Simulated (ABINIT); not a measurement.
# A GW run on NbInO4 (P2/c) in ABINIT, with inputs changed

What do changed inputs do to GW on NbInO4 (P2/c)?

Program: ABINIT 10.8.3. Level of theory: LDA and many-body steps on it, plane waves. Results are calculated unless marked as measured.

## (1) Starting point

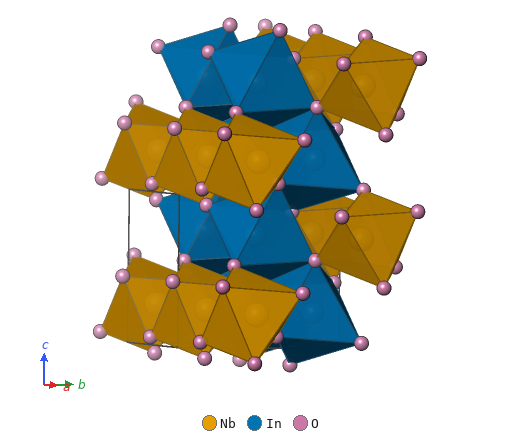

The cell as given, slightly off an axis (niobium orange, indium blue, oxygen pink). 2×1×2 cells are drawn. Some periodic images of atoms are drawn too.

The cell and positions come from the Crystallography Open Database and are kept as given unless a step says otherwise.

## (2) Screening, 2×2×2 mesh, 146 bands, screening to 108.8 eV

This step: ABINIT 10.8.3; RPA screening on LDA, plane waves, norm-conserving pseudopotentials.

The RPA dielectric matrix is built and inverted for each q.

File run.abi:

```
acell 3*1.0 Angstrom
rprim 
  4.835500000000 0.000000000000 -0.000000000000
  0.000000000000 5.770900000000 0.000000000000
  -0.101444525800 0.000000000000 5.142999611900
ntypat 3
znucl 41 49 8
natom 12
typat 1 1 2 2 3 3 3 3 3 3 3 3
xred 
  0.000000000000 0.177900000000 0.250000000000
  0.000000000000 0.822100000000 0.750000000000
  0.500000000000 0.682500000000 0.250000000000
  0.500000000000 0.317500000000 0.750000000000
  0.260000000000 0.618000000000 0.901000000000
  0.740000000000 0.618000000000 0.599000000000
  0.740000000000 0.382000000000 0.099000000000
  0.260000000000 0.382000000000 0.401000000000
  0.217000000000 0.898000000000 0.438000000000
  0.783000000000 0.898000000000 0.062000000000
  0.783000000000 0.102000000000 0.562000000000
  0.217000000000 0.102000000000 0.938000000000
pp_dirpath "pseudos"
pseudos "Nb.upf, In.upf, O.upf"
ecut 42
ngkpt 2 2 2
nshiftk 1
shiftk 0 0 0
kptopt 1
chksymbreak 0
istwfk *1
occopt 1
irdwfk 1
optdriver 3
nband 146
ecuteps 4
inclvkb 2
awtr 1
symchi 1
indata_prefix "in"
outdata_prefix "out"
tmpdata_prefix "tmp"
```

On the command line:

```bash
OMP_NUM_THREADS=1 mpirun -n 16 abinit run.abi > log
```

What it wrote:

```text
.Version 10.8.3 of ABINIT. v10.8.2 released Aug 2026.

 Symmetries : space group P2/c (# 13); Bravais mP (primitive monocl.)
[... echo of the input left out ...]
== DATASET  1 ==================================================================
-   mpi_nproc: 16, omp_nthreads: 1 (-1 if OMP is not activated)

--- !DatasetInfo
iteration_state: {dtset: 1, }
dimensions: {natom: 12, nkpt: 8, mband: 146, nsppol: 1, nspinor: 1, nspden: 1, mpw: 12604, }
cutoff_energies: {ecut:  42.0, pawecutdg:  -1.0, }
electrons: {nelect:   1.16000000E+02, charge:   0.00000000E+00, occopt:   1.00000000E+00, tsmear:   1.00000000E-02, }

 SCREENING: Calculation of the susceptibility and dielectric matrices

 Based on a program developped by R.W. Godby, V. Olevano, G. Onida, and L. Reining.
 Incorporated in ABINIT by V. Olevano, G.-M. Rignanese, and M. Torrent.
.Using double precision arithmetic ; gwpc =  8

[... cell and pseudopotentials left out ...]
--------------------------------------------------------------------------------

 ==== K-mesh for the wavefunctions ====
 Number of points in the irreducible wedge :     8
[... list of points left out ...]
 Together with  4 symmetry operations and time-reversal symmetry
 yields     8 points in the full Brillouin Zone.

 ==== Q-mesh for the screening function ====
 Number of points in the irreducible wedge :     8
[... list of points left out ...]
 Together with  4 symmetry operations and time-reversal symmetry
 yields     8 points in the full Brillouin Zone.

 setmesh: FFT mesh size selected  =    36x   45x   40
          total number of points  =        64800

 vcoul_init : cutoff-mode = AUXILIARY_FUNCTION
 q-points for optical limit:   1
     1)      0.000010    0.000020    0.000030

- screening: taking advantage of time-reversal symmetry
- Maximum band index for partially occupied states nbvw = 58
- Remaining bands to be divided among processors   nbcw = 88
- Number of bands treated by each node ~5

 Number of electrons calculated from density =  116.0000; Expected =  116.0000
 average of density, n =  0.119773
 r_s =    1.2585
 omega_plasma =   33.3838 [eV]

 calculating chi0 at frequencies [eV] :
  1    0.000000E+00    0.000000E+00
  2    0.000000E+00    3.338379E+01

--------------------------------------------------------------------------------
  q-point number  1        q = ( 0.000000, 0.000000, 0.000000) [r.l.u.]
--------------------------------------------------------------------------------
[... chi0 elements left out ...]
 For q-point:  0.000010 0.000020 0.000030
  dielectric constant =   5.3691
  dielectric constant without local fields =   5.7950

  Average fulfillment of the sum rule on Im[epsilon] for q-point    1 :     37.04  [%]
[... wings left out ...]
  q-point number  2        q = ( 0.500000, 0.000000, 0.000000) [r.l.u.]
--------------------------------------------------------------------------------
[... chi0 elements left out ...]
  Average fulfillment of the sum rule on Im[epsilon] for q-point    2 :     42.53  [%]

 [... 6 further q-points ...]
```

The job ended after 2.5 min (16 MPI ranks of Arm Neoverse N1, shared host; peak memory 13 GiB; 39 min of CPU time).

This step gave:

| Property | Result |
| --- | --- |
| ε∞ with local fields, on this mesh, along the program's q direction | 5.369 |
| the same without local fields | 5.795 |
| plasma frequency | 33.38 eV |
| plane waves in the screening matrix | 369 |

Local fields lower ε∞ by 7 %. On a Γ-centred mesh this coarse the value itself is usually too large, while a short band sum pulls it down.

## (3) Base

The self-energy is evaluated for the states that the input lists, and the levels follow from it, in one-shot runs by the linearised quasiparticle equation.

This step: G0W0 on LDA, plane waves, norm-conserving pseudopotentials.

run.abi: that of step 2 with these lines changed.

```diff
@@ -33,8 +33,19 @@
 irdwfk 1
-optdriver 3
+optdriver 4
 nband 146
+gwcalctyp 0
+ecutsigx 42
+symsigma 1
+nkptgw 3
+kptgw 
+  0.5000000000 0.0000000000 0.0000000000
+  0.0000000000 0.5000000000 0.0000000000
+  0.0000000000 0.0000000000 0.0000000000
+bdgw 
+  57 61
+  57 60
+  57 60
 ecuteps 4
-inclvkb 2
-awtr 1
-symchi 1
+irdscr 1
+ppmodel 1
 indata_prefix "in"
```

What it wrote:

```text
.Version 10.8.3 of ABINIT. v10.8.2 released Aug 2026.

 Symmetries : space group P2/c (# 13); Bravais mP (primitive monocl.)
[... echo of the input left out ...]
== DATASET  1 ==================================================================
-   mpi_nproc: 16, omp_nthreads: 1 (-1 if OMP is not activated)

--- !DatasetInfo
iteration_state: {dtset: 1, }
dimensions: {natom: 12, nkpt: 8, mband: 146, nsppol: 1, nspinor: 1, nspden: 1, mpw: 12604, }
cutoff_energies: {ecut:  42.0, pawecutdg:  -1.0, }
electrons: {nelect:   1.16000000E+02, charge:   0.00000000E+00, occopt:   1.00000000E+00, tsmear:   1.00000000E-02, }

 SIGMA: Calculation of the GW corrections

 Based on a program developped by R.W. Godby, V. Olevano, G. Onida, and L. Reining.
 Incorporated in ABINIT by V. Olevano, G.-M. Rignanese, and M. Torrent.
.Using double precision arithmetic ; gwpc =  8

[... cell and pseudopotentials left out ...]
--------------------------------------------------------------------------------

 ==== K-mesh for the wavefunctions ====
 Number of points in the irreducible wedge :     8
[... list of points left out ...]
 Together with  4 symmetry operations and time-reversal symmetry
 yields     8 points in the full Brillouin Zone.

 ==== Q-mesh for screening function ====
 Number of points in the irreducible wedge :     8
[... list of points left out ...]
 Together with  4 symmetry operations and time-reversal symmetry
 yields     8 points in the full Brillouin Zone.

 vcoul_init : cutoff-mode = AUXILIARY_FUNCTION
 q-points for optical limit:   1
     1)      0.000010    0.000020    0.000030
 setmesh: FFT mesh size selected  =    54x   64x   60
          total number of points  =       207360

 Number of electrons calculated from density =  116.0000; Expected =  116.0000
 average of density, n =  0.119773
 r_s =    1.2585
 omega_plasma =   33.3838 [eV]

 === KS Band Gaps ===
  >>>> For spin  1
   Minimum direct gap =   3.3699 [eV], located at k-point      :   0.0000  0.5000  0.0000
   Fundamental gap    =   3.3236 [eV], Top of valence bands at :   0.5000  0.0000  0.0000
                                       Bottom of conduction at :   0.0000  0.5000  0.0000
 SIGMA fundamental parameters:
 PLASMON POLE MODEL  1
 number of plane-waves for SigmaX                12583
 number of plane-waves for SigmaC and W            369
 number of plane-waves for wavefunctions         12583
 number of bands                                   146
 number of independent spin polarizations            1
 number of spinorial components                      1
 number of k-points in IBZ                           8
 number of q-points in IBZ                           8
 number of symmetry operations                       4
 number of k-points in BZ                            8
 number of q-points in BZ                            8
 number of frequencies for dSigma/dE                 9
 frequency step for dSigma/dE [eV]                0.25
 number of omega for Sigma on real axis              0
 max omega for Sigma on real axis  [eV]           0.00
 zcut for avoiding poles [eV]                     0.10

 EPSILON^-1 parameters (SCR file):
 dimension of the eps^-1 matrix on file            369
 dimension of the eps^-1 matrix used               369
 number of plane-waves for wavefunctions         12583
 number of bands                                   146
 number of q-points in IBZ                           8
 number of frequencies                               2
 number of real frequencies                          1
 number of imag frequencies                          1

 matrix elements of self-energy operator (all in [eV])

 Perturbative Calculation

--- !SelfEnergy_ee
iteration_state: {dtset: 1, }
kpoint     : [   0.500,    0.000,    0.000, ]
spin       : 1
KS_gap     :    3.918
QP_gap     :    5.893
Delta_QP_KS:    1.974
data: !SigmaeeData |
     Band     E0 <VxcDFT>   SigX SigC(E0)      Z dSigC/dE  Sig(E)    E-E0       E
       57   5.149 -19.492 -24.602   5.243   0.777  -0.288 -19.389   0.103   5.252
       58   5.394 -19.746 -24.905   5.305   0.778  -0.285 -19.632   0.113   5.508
       59   9.313 -17.626 -11.314  -3.755   0.816  -0.225 -15.539   2.088  11.400
       60   9.360 -17.686 -11.419  -3.550   0.817  -0.225 -15.468   2.218  11.578
       61   9.360 -17.274 -11.419  -3.550   0.817  -0.225 -15.392   1.882  11.243

--- !SelfEnergy_ee
iteration_state: {dtset: 1, }
kpoint     : [   0.000,    0.500,    0.000, ]
spin       : 1
KS_gap     :    3.370
QP_gap     :    5.232
Delta_QP_KS:    1.862
data: !SigmaeeData |
     Band     E0 <VxcDFT>   SigX SigC(E0)      Z dSigC/dE  Sig(E)    E-E0       E
       57   5.053 -19.382 -24.375   5.121   0.778  -0.285 -19.283   0.099   5.152
[...]
--- !SelfEnergy_ee
iteration_state: {dtset: 1, }
kpoint     : [   0.000,    0.000,    0.000, ]
spin       : 1
KS_gap     :    3.624
QP_gap     :    5.489
Delta_QP_KS:    1.865
data: !SigmaeeData |
     Band     E0 <VxcDFT>   SigX SigC(E0)      Z dSigC/dE  Sig(E)    E-E0       E
[...]
58   5.278 -19.664 -24.772   5.253   0.778  -0.286 -19.551   0.113   5.391
       59   8.902 -17.011 -11.396  -3.210   0.822  -0.216 -15.033   1.978  10.880
       60   9.339 -17.140 -11.734  -3.108   0.822  -0.217 -15.252   1.888  11.227

== END DATASET(S) ==============================================================
================================================================================

 -outvars: echo values of variables after computation  --------
           etotal      0.0000000000E+00
            nband         146
             nkpt           8
          spgroup          13
 [... the other variables as echoed above ...]

 Calculation completed.
```

Elapsed: 21 s, on 16 MPI ranks; peak memory 4.3 GiB; 5.7 min of CPU time.

Numbers from this step:

| Item | Value |
| --- | --- |
| G0W0 gap on the points computed | 5.232 eV |
| starting gap on the mesh | 3.324 eV |
| k of the valence top | 0, 0.5, 0 |
| k of the conduction bottom | 0, 0.5, 0 |
| Z at the valence top | 0.782 |
| Z at the conduction bottom | 0.825 |
| least direct G0W0 gap on the computed points | 5.232 eV |

The gap on the mesh goes from 3.32 eV to 5.23 eV, a correction of +1.91 eV.

## (4) Exchange cutoff

run.abi: that of step 3 with these lines changed.

```diff
@@ -36,3 +36,3 @@
 gwcalctyp 0
-ecutsigx 42
+ecutsigx 84
 symsigma 1
```

What it wrote:

```text
.Version 10.8.3 of ABINIT. v10.8.2 released Aug 2026.

 Symmetries : space group P2/c (# 13); Bravais mP (primitive monocl.)
[... echo of the input left out ...]
== DATASET  1 ==================================================================
-   mpi_nproc: 16, omp_nthreads: 1 (-1 if OMP is not activated)

--- !DatasetInfo
iteration_state: {dtset: 1, }
dimensions: {natom: 12, nkpt: 8, mband: 146, nsppol: 1, nspinor: 1, nspden: 1, mpw: 12604, }
cutoff_energies: {ecut:  42.0, pawecutdg:  -1.0, }
electrons: {nelect:   1.16000000E+02, charge:   0.00000000E+00, occopt:   1.00000000E+00, tsmear:   1.00000000E-02, }

 SIGMA: Calculation of the GW corrections

 Based on a program developped by R.W. Godby, V. Olevano, G. Onida, and L. Reining.
 Incorporated in ABINIT by V. Olevano, G.-M. Rignanese, and M. Torrent.
.Using double precision arithmetic ; gwpc =  8

[... cell and pseudopotentials left out ...]
--------------------------------------------------------------------------------

 ==== K-mesh for the wavefunctions ====
 Number of points in the irreducible wedge :     8
[... list of points left out ...]
 Together with  4 symmetry operations and time-reversal symmetry
 yields     8 points in the full Brillouin Zone.

 ==== Q-mesh for screening function ====
 Number of points in the irreducible wedge :     8
[... list of points left out ...]
 Together with  4 symmetry operations and time-reversal symmetry
 yields     8 points in the full Brillouin Zone.

 vcoul_init : cutoff-mode = AUXILIARY_FUNCTION
 q-points for optical limit:   1
     1)      0.000010    0.000020    0.000030
 setmesh: FFT mesh size selected  =    72x   80x   72
          total number of points  =       414720

 Number of electrons calculated from density =  116.0000; Expected =  116.0000
[...]
number of plane-waves for wavefunctions         12583
 number of bands                                   146
 number of q-points in IBZ                           8
 number of frequencies                               2
 number of real frequencies                          1
 number of imag frequencies                          1

 matrix elements of self-energy operator (all in [eV])

 Perturbative Calculation

--- !SelfEnergy_ee
iteration_state: {dtset: 1, }
kpoint     : [   0.500,    0.000,    0.000, ]
spin       : 1
KS_gap     :    3.918
QP_gap     :    5.894
Delta_QP_KS:    1.975
data: !SigmaeeData |
     Band     E0 <VxcDFT>   SigX SigC(E0)      Z dSigC/dE  Sig(E)    E-E0       E
       57   5.149 -19.492 -24.604   5.243   0.777  -0.288 -19.390   0.101   5.251
       58   5.394 -19.746 -24.907   5.305   0.778  -0.285 -19.634   0.112   5.506
       59   9.313 -17.626 -11.314  -3.755   0.816  -0.225 -15.539   2.087  11.400
[...]
--- !SelfEnergy_ee
iteration_state: {dtset: 1, }
kpoint     : [   0.000,    0.500,    0.000, ]
spin       : 1
KS_gap     :    3.370
QP_gap     :    5.234
Delta_QP_KS:    1.864
data: !SigmaeeData |
     Band     E0 <VxcDFT>   SigX SigC(E0)      Z dSigC/dE  Sig(E)    E-E0       E
[...]
--- !SelfEnergy_ee
iteration_state: {dtset: 1, }
kpoint     : [   0.000,    0.000,    0.000, ]
spin       : 1
KS_gap     :    3.624
QP_gap     :    5.489
Delta_QP_KS:    1.866
data: !SigmaeeData |
     Band     E0 <VxcDFT>   SigX SigC(E0)      Z dSigC/dE  Sig(E)    E-E0       E
[...]
59   8.902 -17.011 -11.397  -3.210   0.822  -0.216 -15.033   1.978  10.879
       60   9.339 -17.140 -11.735  -3.108   0.822  -0.217 -15.252   1.887  11.226

== END DATASET(S) ==============================================================
================================================================================

 -outvars: echo values of variables after computation  --------
           etotal      0.0000000000E+00
            nband         146
             nkpt           8
          spgroup          13
 [... the other variables as echoed above ...]

 Calculation completed.
```

The job ended after 26 s (16 MPI ranks; peak memory 8.2 GiB).

Numbers from this step:

* G0W0 gap on the points computed: 5.234 eV
* starting gap on the mesh: 3.324 eV
* k of the valence top: 0, 0.5, 0
* k of the conduction bottom: 0, 0.5, 0
* Z at the valence top: 0.782
* Z at the conduction bottom: 0.825
* least direct G0W0 gap on the computed points: 5.234 eV

## (5) Smaller part of the screening matrix

run.abi: that of step 4 with these lines changed.

```diff
@@ -36,3 +36,3 @@
 gwcalctyp 0
-ecutsigx 84
+ecutsigx 42
 symsigma 1
@@ -47,3 +47,3 @@
   57 60
-ecuteps 4
+ecuteps 1
 irdscr 1
```

What it wrote:

```text
.Version 10.8.3 of ABINIT. v10.8.2 released Aug 2026.

 Symmetries : space group P2/c (# 13); Bravais mP (primitive monocl.)
[... echo of the input left out ...]
== DATASET  1 ==================================================================
-   mpi_nproc: 16, omp_nthreads: 1 (-1 if OMP is not activated)

--- !DatasetInfo
iteration_state: {dtset: 1, }
dimensions: {natom: 12, nkpt: 8, mband: 146, nsppol: 1, nspinor: 1, nspden: 1, mpw: 12604, }
cutoff_energies: {ecut:  42.0, pawecutdg:  -1.0, }
electrons: {nelect:   1.16000000E+02, charge:   0.00000000E+00, occopt:   1.00000000E+00, tsmear:   1.00000000E-02, }

 SIGMA: Calculation of the GW corrections

 Based on a program developped by R.W. Godby, V. Olevano, G. Onida, and L. Reining.
 Incorporated in ABINIT by V. Olevano, G.-M. Rignanese, and M. Torrent.
.Using double precision arithmetic ; gwpc =  8

[... cell and pseudopotentials left out ...]
--------------------------------------------------------------------------------

 ==== K-mesh for the wavefunctions ====
 Number of points in the irreducible wedge :     8
[... list of points left out ...]
 Together with  4 symmetry operations and time-reversal symmetry
 yields     8 points in the full Brillouin Zone.

 ==== Q-mesh for screening function ====
 Number of points in the irreducible wedge :     8
[... list of points left out ...]
 Together with  4 symmetry operations and time-reversal symmetry
 yields     8 points in the full Brillouin Zone.

 vcoul_init : cutoff-mode = AUXILIARY_FUNCTION
 q-points for optical limit:   1
     1)      0.000010    0.000020    0.000030
 setmesh: FFT mesh size selected  =    54x   64x   60
          total number of points  =       207360

 Number of electrons calculated from density =  116.0000; Expected =  116.0000
[...]
number of plane-waves for wavefunctions         12583
 number of bands                                   146
 number of q-points in IBZ                           8
 number of frequencies                               2
 number of real frequencies                          1
 number of imag frequencies                          1

 matrix elements of self-energy operator (all in [eV])

 Perturbative Calculation

--- !SelfEnergy_ee
iteration_state: {dtset: 1, }
kpoint     : [   0.500,    0.000,    0.000, ]
spin       : 1
KS_gap     :    3.918
QP_gap     :    7.027
Delta_QP_KS:    3.108
data: !SigmaeeData |
     Band     E0 <VxcDFT>   SigX SigC(E0)      Z dSigC/dE  Sig(E)    E-E0       E
       57   5.149 -19.492 -24.602   3.995   0.834  -0.199 -20.421  -0.930   4.220
       58   5.394 -19.746 -24.905   4.023   0.835  -0.198 -20.694  -0.949   4.446
       59   9.313 -17.626 -11.314  -3.738   0.839  -0.192 -15.467   2.159  11.472
[...]
--- !SelfEnergy_ee
iteration_state: {dtset: 1, }
kpoint     : [   0.000,    0.500,    0.000, ]
spin       : 1
KS_gap     :    3.370
QP_gap     :    6.341
Delta_QP_KS:    2.971
data: !SigmaeeData |
     Band     E0 <VxcDFT>   SigX SigC(E0)      Z dSigC/dE  Sig(E)    E-E0       E
[...]
--- !SelfEnergy_ee
iteration_state: {dtset: 1, }
kpoint     : [   0.000,    0.000,    0.000, ]
spin       : 1
KS_gap     :    3.624
QP_gap     :    6.493
Delta_QP_KS:    2.870
data: !SigmaeeData |
     Band     E0 <VxcDFT>   SigX SigC(E0)      Z dSigC/dE  Sig(E)    E-E0       E
[...]
59   8.902 -17.011 -11.396  -3.316   0.846  -0.183 -15.068   1.943  10.845
       60   9.339 -17.140 -11.734  -3.358   0.847  -0.181 -15.405   1.735  11.074

== END DATASET(S) ==============================================================
================================================================================

 -outvars: echo values of variables after computation  --------
           etotal      0.0000000000E+00
            nband         146
             nkpt           8
          spgroup          13
 [... the other variables as echoed above ...]

 Calculation completed.
```

The job ended after 10 s (16 MPI ranks; peak memory 3.8 GiB; 2.6 min of CPU time).

Numbers from this step:

- G0W0 gap on the points computed: 6.325 eV
- starting gap on the mesh: 3.324 eV
- k of the valence top: 0, 0.5, 0
- k of the conduction bottom: 0, 0, 0
- Z at the valence top: 0.837
- Z at the conduction bottom: 0.846
- least direct G0W0 gap on the computed points: 6.34 eV

(Part 1 of 2 ends here.)

[Paths, hosts, dates, memory and timing lines, banners, echoed tables and standing remarks are left out of the program output.]

[Logs are printed without paths, hosts, clocks, repeated set-up lines and the standing remarks that a program may print on its own settings, such as how far it seeks lower states.]

[Runs of the session that timed out or met a known fault of the program may be left out.]

[Hosts, paths, dates, database ids (printed as entryN), source tags and the programs' standing remarks are cut or masked in the printed files.]

[G0W0 gaps are taken among the corrected bands and points alone; a level outside them can change the order at an edge.]

[Where the unnamed code stands beside ABINIT at settings called matched, ABINIT's density can come from a denser mesh and the files from another edition; pairs whose starting gaps differed by over 0.03 eV were left out, so agreement reads better than it is.]
